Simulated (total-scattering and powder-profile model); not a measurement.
# How small crystallites broaden the lines of TiSi₂

TiSi₂, orthorhombic, space group Cmcm (No. 63), a = 3.530 Å, b = 13.519 Å and c = 3.565 Å (computed by DFT). The lines were simulated for Cu Kα₁ and Kα₂ radiation with everything equal but the crystallites: large ones, ones of 30 nm and 8 nm, and ones with a microstrain of 0.4 %. The left panel shows the shape that the simulation gives one line, without its neighbours; the right one shows the widths of all lines. All widths are those of the Kα₁ line alone; the Kα₂ line beside it widens the peak that is measured.

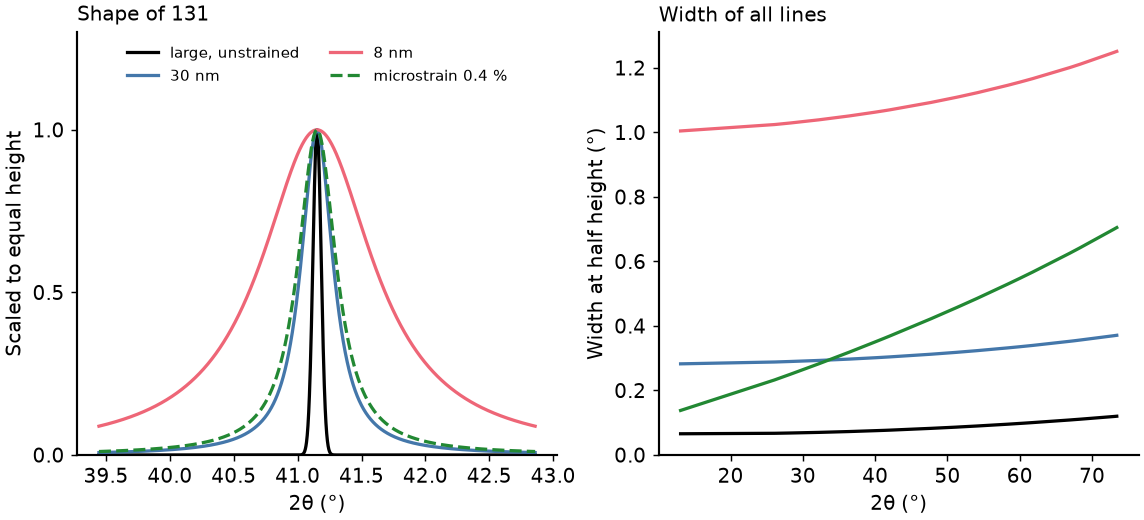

(131) at 41.2° is 0.076° wide for large, unstrained crystallites, which is the instrument's share, and 1.067° for crystallites of 8 nm. Scherrer's formula D = 0.9λ/(β cos θ), with the difference of 0.991° as β, gives 8.6 nm, close to the 8 nm put in. Microstrain, a spread of the lattice constants, broadens lines by 4ε tan θ and so acts most at high angles (0.138° to 0.705° wide over this range at 0.4 %), while the size broadens them by 1/cos θ, nearly evenly at low angles. That difference tells the two apart. Whether TiSi₂ takes this structure at room conditions isn't tested here.
